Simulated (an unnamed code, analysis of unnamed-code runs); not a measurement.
## AlP (F-43m):Be_Al, thermodynamic levels from a 64-atom cell

Charge states of Be_Al in AlP (F-43m), set against the band edges. Model: a cell of 64 host atoms with 1 Al taken out and 1 Be put in.

Program: the unnamed code. Level of theory: place-levels on PBE runs: charge-transition levels and formation energies with image-charge correction and potential alignment at the atomic sites. Results are calculated unless marked as measured.

**1. The starting structure**

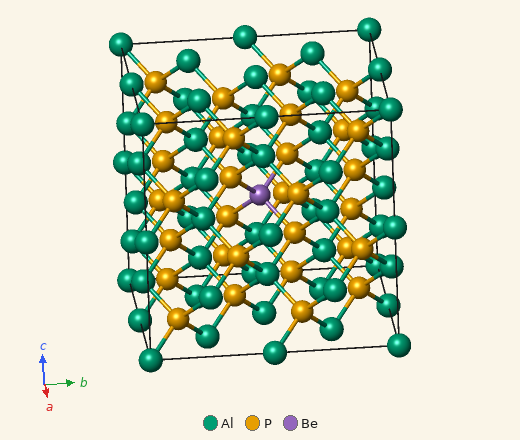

The starting structure, seen slightly off an axis (aluminium teal, phosphorus orange, beryllium purple). Bonds to atoms that aren't drawn are left out. Some periodic images of atoms are drawn too.

The cell holds 64 atoms: 31 Al, 32 P and 1 Be. Cell: a = 11.014 Å, b = 11.014 Å, c = 11.014 Å, α = 90.0°, β = 90.0°, γ = 90.0°. It derives from AlP (space group F-43m). Nearest the centre at fractional (0.500, 0.500, 0.500): Be57 at 0.00 Å, P8 at 2.38 Å, P46 at 2.38 Å, P31 at 2.38 Å, P53 at 2.38 Å, Al27 at 3.89 Å, Al19 at 3.89 Å, Al12 at 3.89 Å.

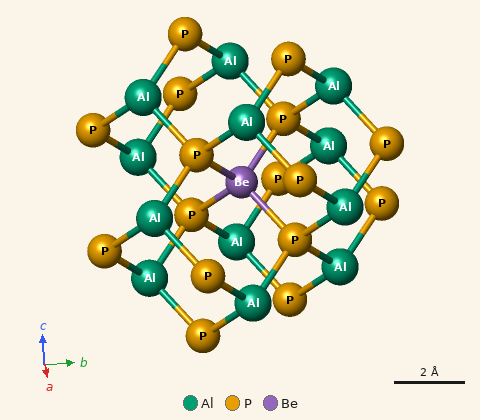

The atoms within 5 Å of the centre.

Screening for the image-charge correction: ε∞ = 8.12, ε0 = 10.38, from a response run on this crystal (DFPT, PBE) at that run's own cell.

The cell's shortest repeat is 11.0 Å.

**2. What was run first**

A transition level is the Fermi level at which two charge states cost the same, so each charge needs its own total energy, at its own relaxed structure.

Random displacements of about 0.05 Å break the site symmetry at the start, so that the relaxation can reach a distorted minimum if there is one. Forces are taken at the zone centre alone. The cell holds 1 electron more than the neutral one, with a uniform background that keeps it neutral on the whole.

The sampling was tested on the host first: at the k-points planned (1x1x1 Gamma-centred) its energy lies 0.050 eV an atom from the dense-mesh value, so the final energies take a denser sampling.

One state's input; the others differ in charge, spin, start and seed, and in occupations where the table says so.

qm1.relax_smeared/input.yaml reads:

```yaml
crystal:
  lattice:
    - [11.01445076, 0.0, 0.0]
    - [0.0, 0.0, -11.01445076]
    - [0.0, 11.01445076, 0.0]
  atoms:
    - { symbol: Al, position: [0.0, 0.0, 0.0] }
    - { symbol: Al, position: [0.0, 0.25, 0.25] }
[... 5 atom lines left out ...]
    - { symbol: P, position: [0.375, 0.375, 0.375] }
[... 3 atom lines left out ...]
    - { symbol: Al, position: [0.25, 0.25, 0.5] }
[... 6 atom lines left out ...]
    - { symbol: Al, position: [0.25, 0.5, 0.25] }
[... 7 atom lines left out ...]
    - { symbol: Al, position: [0.25, 0.5, 0.75] }
    - { symbol: Al, position: [0.25, 0.75, 0.5] }
[... 2 atom lines left out ...]
    - { symbol: P, position: [0.375, 0.625, 0.625] }
[... 2 atom lines left out ...]
    - { symbol: Al, position: [0.5, 0.25, 0.25] }
[... 3 atom lines left out ...]
    - { symbol: P, position: [0.625, 0.375, 0.125] }
[... 1 atom line left out ...]
    - { symbol: P, position: [0.875, 0.375, 0.375] }
[... 1 atom line left out ...]
    - { symbol: Al, position: [0.5, 0.25, 0.75] }
[... 1 atom line left out ...]
    - { symbol: Al, position: [0.75, 0.25, 0.5] }
[... 1 atom line left out ...]
    - { symbol: P, position: [0.625, 0.375, 0.625] }
[... 3 atom lines left out ...]
    - { symbol: Al, position: [0.5, 0.75, 0.25] }
    - { symbol: Al, position: [0.75, 0.5, 0.25] }
[... 1 atom line left out ...]
    - { symbol: P, position: [0.625, 0.625, 0.375] }
[... 3 atom lines left out ...]
    - { symbol: Be, position: [0.5, 0.5, 0.5] }
    - { symbol: Al, position: [0.5, 0.75, 0.75] }
    - { symbol: Al, position: [0.75, 0.5, 0.75] }
    - { symbol: Al, position: [0.75, 0.75, 0.5] }
[... 2 atom lines left out ...]
    - { symbol: P, position: [0.875, 0.625, 0.625] }
    - { symbol: P, position: [0.875, 0.875, 0.875] }
  host:
    repeats: [2, 2, 2]
    atoms:
      - { symbol: Al, position: [0.0, 0.0, 0.0] }
      - { symbol: Al, position: [0.0, 0.5, 0.5] }
      # ... 6 more atoms of the perfect host
total_charge: -1
basis:
  ecutwfc: 420
  xc_grid: 2
hamiltonian:
  xc: pbe
kpoints:
  mp_grid: { grid: [1, 1, 1] }
scf:
  occupations: { method: fermi_dirac, width: 0.01 }
  max_iter: 80
output:
  forces: true
  charged_corrections:
    epsilon: 8.12
    static_epsilon: 10.38
    defect_position: [0.5, 0.5, 0.5]
relax:
  f_tol: 0.01
  max_steps: 80
  random_displacement: { amplitude: 0.05, seed: 7096 }
checkpoint:
  write: "../qm1.relax_smeared.run"
  compress: false
  write_wavefunctions: true
  write_every: 100000
```

Launch:

```
> dft run input.yaml --threads 4 --pin off --max-ram 8478MiB --backend cpu --events-out ev --progress --plain --runs-dir out
```

Defect states can disperse in a cell of this size, so the energy is taken again at a 2×2×2 shifted mesh, on the relaxed structure.

The run of this state that the levels use, under PBE:

qm1.point/input.yaml reads:

```yaml
crystal:
  checkpoint: "../qm1.relax_smeared.run"
  host: checkpoint
total_charge: -1
basis:
  ecutwfc: 420
  xc_grid: 2
hamiltonian:
  xc: pbe
kpoints:
  mp_grid: { grid: [2, 2, 2], shift: [0.5, 0.5, 0.5] }
scf:
  occupations: { method: fermi_dirac, width: 0.01 }
  max_iter: 80
output:
  forces: true
  eigenvalues: true
  charged_corrections:
    epsilon: 8.12
    static_epsilon: 10.38
    defect_position: [0.5, 0.5, 0.5]
  eigenstates: { localisation: true }
  populations: true
  band_densities: [{ bands: [v1, v1] }, { bands: [c1, c1] }]
  write_density: true
  write_potential: true
  volumetric_format: npy
checkpoint:
  read: "../qm1.relax_smeared.run"
  write: "../qm1.point.run"
  compress: false
  write_wavefunctions: false
  write_every: 100000
```

Relaxations under PBE at the zone centre alone; times on 4 threads of Intel Xeon Platinum 8488C (Sapphire Rapids), shared host:

```
charge  moment (μB)  occupations    outcome  steps  largest displacement against the far atoms (Å)  time
     0            1  fermi-dirac  converged     14                                            0.15  95 s
    −1            0  fermi-dirac  converged      4                                            0.14  15 s
```

Single points under PBE at a 2×2×2 shifted mesh; times on 4 threads of Intel Xeon Platinum 8488C (Sapphire Rapids), shared host:

```
charge  moment (μB)  occupations    outcome  time
     0            1  fermi-dirac  converged  75 s
    −1            0  fermi-dirac  converged  40 s
```

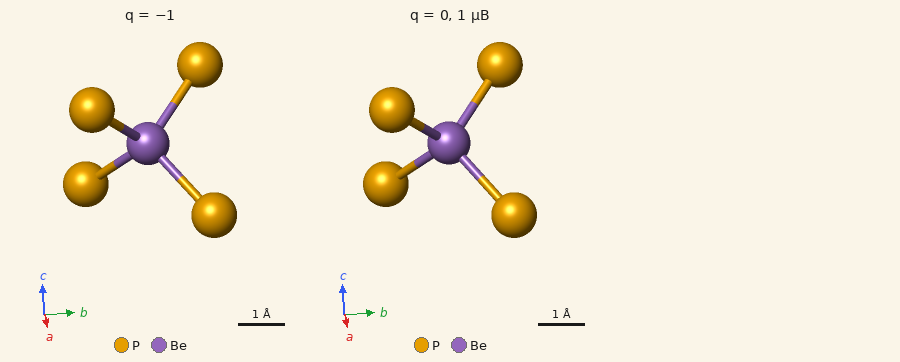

The structures near the centre after relaxation with PBE, by charge.

Distances (Å) from Be57 to the nearest atoms after relaxation with PBE:

```
charge  moment (μB)      1.      2.      3.      4.       5.       6.
    −1            0  P 2.24  P 2.24  P 2.24  P 2.24  Al 3.84  Al 3.84
     0            1  P 2.23  P 2.23  P 2.23  P 2.27  Al 3.82  Al 3.82
```

**3. place-levels, PBE**

A charged cell interacts with its images and the background, and its potential has another zero than the host's. place-levels removes the first by a point-charge model, screened by the static dielectric constant since the ions have relaxed around the charge, and the second by comparing potentials at atoms far from the defect.

The host is a run of the defect-free crystal in the same cutoffs, grids and k-points, so that basis and sampling errors cancel in part in the differences. Its band edges come from a run of the primitive cell that searches the zone for them. Chemical potentials are energies per atom of Al (fcc) and Be (hcp), run with the same functional and cutoff.

levels.point.yaml reads:

```yaml
host:
  run: host.point.run
  levels_from: { run: edges.point.run }
states: [q0_M1.point.run, qm1.point.run]
geometry_from:
  q0_M1.point.run: q0_M1.relax_smeared.run
  qm1.point.run: qm1.relax_smeared.run
chemical_potentials:
  Al:
    energy: -537.508027
    dataset: <sha256 of the dataset>
  Be:
    energy: -92.76602
    dataset: <sha256 of the dataset>
epsilon: 8.12
static_epsilon: 10.38
vertical:
  - { from: qm1.point.run, to: qm1.point_neutral.run }
```

Launch:

```
> dft place-levels levels.point.yaml -- --threads 4 --pin off --max-ram 8478MiB
```

Numbers of over 12 decimals in the logs are rounded to 6 here.

The program printed:

```text
[... repeated set-up lines and file paths are left out, and long positions are rounded to six places ...]
(0/-1) 0.097 eV above the valence edge, 1.535 eV under the conduction edge
formation energy of charge 0: +1.738 eV with the Fermi level at the valence edge
formation energy of charge -1: +1.836 eV with the Fermi level at the valence edge
vertical -1 to 0: no energy, since no alignment is typed
  the change from vertical[0].from (qm1.point.run) to vertical[0].to (qm1.point_neutral.run): by its potential at epsilon 8.12 it stands at 0.500 0.501 0.500, with an rms radius of about 6.9 Å (4.0 4.0 4.0 Å across the planes of the cell's vectors); [...]
  edges by pbe of host.levels_from (edges.point.run), its mesh sampled to repeats of 35.05 Å (the valence edge +0.144 eV and the conduction edge -0.456 eV from those of the host's own run), gap 1.632 eV; the host is sampled to repeats of 31.15 Å
  the defect's cells are sampled to repeats of 31.15 Å, like sampling
  charge 0: +0.000 eV for its dipole among its images, +0.000 omitted
  states[0] (q0_M1.point.run): levels filled in part (TS 0.008 eV): its energy is of no whole electron's
  charge -1: -40970.8141 eV with its correction of +0.241 eV, at epsilon 10.38, aligned at sites: -0.0623 eV, mean over 35 atomic sites at or beyond 5.51 Å from the defect at [0.5000, 0.5000, 0.5000], with +0.000000 for the charge's moments and without [...]
  of states[1] (qm1.point.run): how wide its charge is, is not read beside other atoms or cores, and a band state would take no correction. [...]
  of vertical[0].from (qm1.point.run): it parts from the run at its places by a charge that spreads by about 4 Å along one vector (1.9 Å or more is wide), by its potential at epsilon 8.12, taken for that of held ions (one typed too small widens it), where the [...]
  vertical[0].to (qm1.point_neutral.run): levels filled in part (TS 0.014 eV): its energy is of no whole electron's
```

It took 0.19 s on 4 threads of Intel Xeon Platinum 8488C (Sapphire Rapids), shared host.

Levels between the charges placed, in eV above the valence top:

```
     gap (eV)  (0/−1)
PBE      1.63    0.10
```

Corrections by state:

```
charge  moment (μB)  image terms and alignment (eV)  band filling (eV)  ε used  over the lowest of its charge, as the program ranks them, band filling apart (eV)
     0          1.0                           0.000                  -       -                                                                              0.000
    −1          0.0                           0.241                  -   10.38                                                                              0.000
```

The charged structures listed were also run neutral, and place-levels reads from each pair, by the potential or the spins, how wide the charge is by which they differ; that can be the carrier of either run.

```
charge  rms radius (Å)  spread where it is widest against the cell (Å)  wide from (Å)  reading
    −1             6.9                                            3.96           1.91     wide
```

The neutral runs of these pairs need not share the spin of the lowest neutral state, and very wide values only mean spread over the cell.

From the program's caveats on the states, each cut to its opening words:

- charge −1: how wide its charge is, is not read beside other atoms or cores, and a band state would take no correction

The host's formation energy from the elements is -0.631 eV per atom; it sets how far the chemical potentials can move.

Limit set by the element alone; other compounds of these elements are not counted. Chemical potentials from the elements' reference states: Al 0.00 eV, P -1.26 eV, Be 0.00 eV. Formation energies (Al-rich), with the Fermi level at the valence top and at the conduction bottom (gap 1.63 eV):

```
charge  at valence top (eV)  at conduction bottom (eV)  correction included (eV)
     0                 1.74                       1.74                      0.00
    −1                 1.84                       0.20                      0.24
```

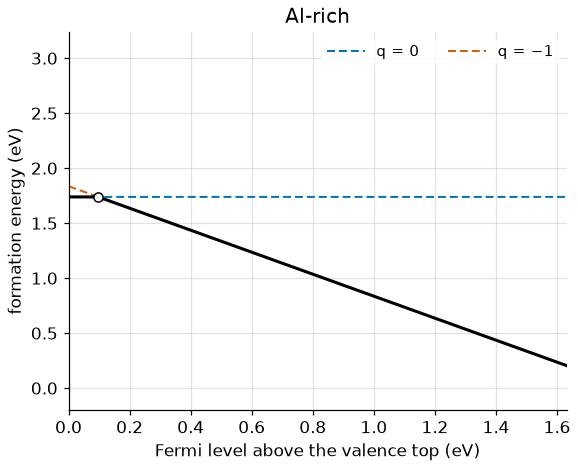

Formation energy against Fermi level; the thick line follows the lowest charge state and circles mark the transition levels.

Limit set by the element alone; other compounds of these elements are not counted. Chemical potentials from the elements' reference states: P 0.00 eV, Al -1.26 eV, Be 0.00 eV. Formation energies (P-rich), with the Fermi level at the valence top and at the conduction bottom (gap 1.63 eV):

```
charge  at valence top (eV)  at conduction bottom (eV)  correction included (eV)
     0                 0.48                       0.48                      0.00
    −1                 0.57                      -1.06                      0.24
```

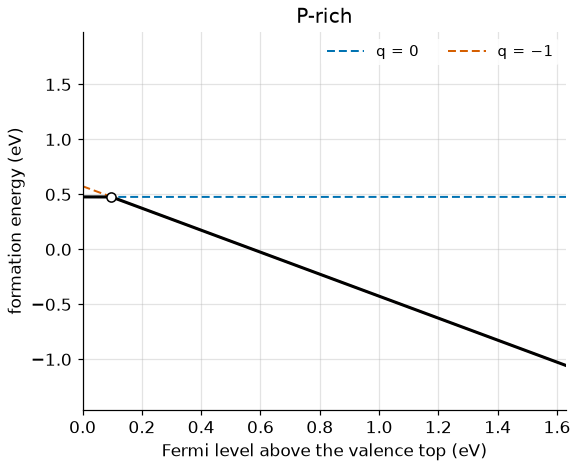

Formation energy against Fermi level; the thick line follows the lowest charge state and circles mark the transition levels.

Charge transition levels, in eV, zero at the valence-band top of the host:

```
       conduction bottom  valence top
Be_Al               1.63         0.00
```

```
        level  energy (eV)
Be_Al  (0/−1)         0.10
```

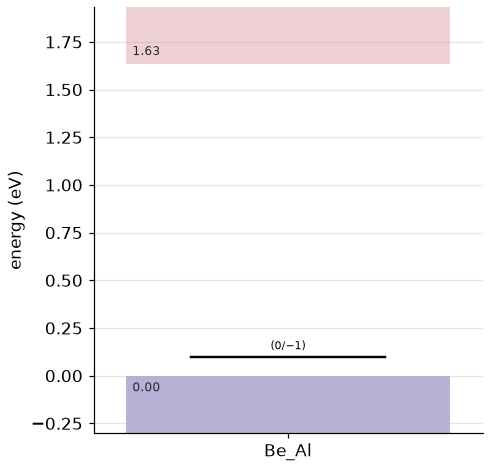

Charge transition levels. Shaded: valence and conduction bands.

**4. Effect of the sampling**

The relaxations' own energies give the levels at their sampling, for comparison.

levels.relax_mesh.yaml reads:

```yaml
host:
  run: host.relax.run
  levels_from: { run: edges.relax.run }
states: [q0_M1.relax_smeared.run, qm1.relax_smeared.run]
chemical_potentials:
  Al:
    energy: -537.508027
    dataset: <sha256 of the dataset>
  Be:
    energy: -92.76602
    dataset: <sha256 of the dataset>
```

Launch:

```
> dft place-levels levels.relax_mesh.yaml -- --threads 4 --pin off --max-ram 8478MiB
```

The program printed:

```text
(0/-1) 0.298 eV above the valence edge, 1.334 eV under the conduction edge
formation energy of charge 0: +1.568 eV with the Fermi level at the valence edge
formation energy of charge -1: +1.865 eV with the Fermi level at the valence edge
  edges by pbe of host.levels_from (edges.relax.run), its mesh sampled to repeats of 35.05 Å (the valence edge -0.040 eV and the conduction edge -0.013 eV from those of the host's own run), gap 1.632 eV; the host is sampled to repeats of 11.01 Å
[... the lines on each state left out ...]
```

The job ended after 0.09 s (4 threads).

Levels between neighbouring charges, in eV above the valence top:

```
                       gap (eV)  (0/−1)
the zone centre alone      1.63    0.30
 a 2×2×2 shifted mesh      1.63    0.10
```

Going from the zone centre alone to a 2×2×2 shifted mesh moves the levels that carry no band-filling term by up to 0.20 eV and formation energies against the elements by up to 0.17 eV.

**5. What a wrong or other choice does**

In this try the input is made faulty on purpose, to show what that does.

Another version of the file is tried.

levels.try0.yaml is levels.point.yaml with these lines changed:

```diff
-  run: host.point.run
+  run: q0_M1.point.run
```

Launch:

```
> dft place-levels levels.try0.yaml -- --threads 4 --pin off --max-ram 8478MiB
```

The program printed:

```text
Error: host.levels_from (edges.point.run): its edges are counted from another zero than the host's: the two are of other crystals, Al 0.484 Be 0.016 P 0.500 and Al 0.500 P 0.500: lay the levels of a run of this one's elements in its proportions (levels_from [...]
```

Wall time 0.08 s (4 threads of Intel Xeon Platinum 8488C (Sapphire Rapids), shared host).

The change: a defect cell named as host.

No levels were formed: the file was rejected.

**6. Summary of results**

| Property | Result |
| --- | --- |
| gap of the host | 1.63 eV (PBE) |
| level (0/minus 1) | 0.10 eV above the valence top |
| lowest of the charges placed, just above the valence top (0.02 eV) | 0 |
| lowest of the charges placed, just below the conduction bottom (0.02 eV) | −1 |
| lowest formation energy at mid-gap of the charges run, Al-rich | 1.02 eV |
| lowest formation energy at mid-gap of the charges run, P-rich | -0.24 eV |

**Reading.** Of the charges placed (−1 and 0), the lowest changes at 0.10 eV (0/−1) above the valence top, in a gap of 1.63 eV. (0/−1) lies nearer to a band edge than the share of the finite-size correction in it (0.24 eV), and that correction holds for a localised charge alone. (0/−1) lies 0.10 eV from a band edge, less than the doubt on such levels. Charges above 0 and below −1 were not placed, so these runs say nothing of levels that involve them. States placed: 0 at 1 μB; −1 at 0 μB. Other spin states or structures, where not listed, weren't placed. Be is taken at its element; compounds, which aren't counted here, bound the chemical potentials and would shift these formation energies. Going from the zone centre alone to a 2×2×2 shifted mesh moves the levels that carry no band-filling term by up to 0.20 eV and formation energies against the elements by up to 0.17 eV. Limits: PBE makes the gap too small and tends to spread out bound carriers.

[Logs are printed without paths, hosts, clocks, repeated set-up lines and the standing remarks that a program may print on its own settings, such as how far it seeks lower states.]

[Hosts, paths, dates, database ids (printed as entryN), source tags and the programs' standing remarks are cut or masked in the printed files.]

[Where a table of states has a column of steps, it counts the stored structures, which are thinned; the runs took as many ionic steps or more.]

[A defect's name tells the site on which it was built; relaxed atoms can leave that site.]

[For some hosts the program warned that the k-mesh of the response run may be too coarse for force constants and the static dielectric constant; such warnings are not shown here.]
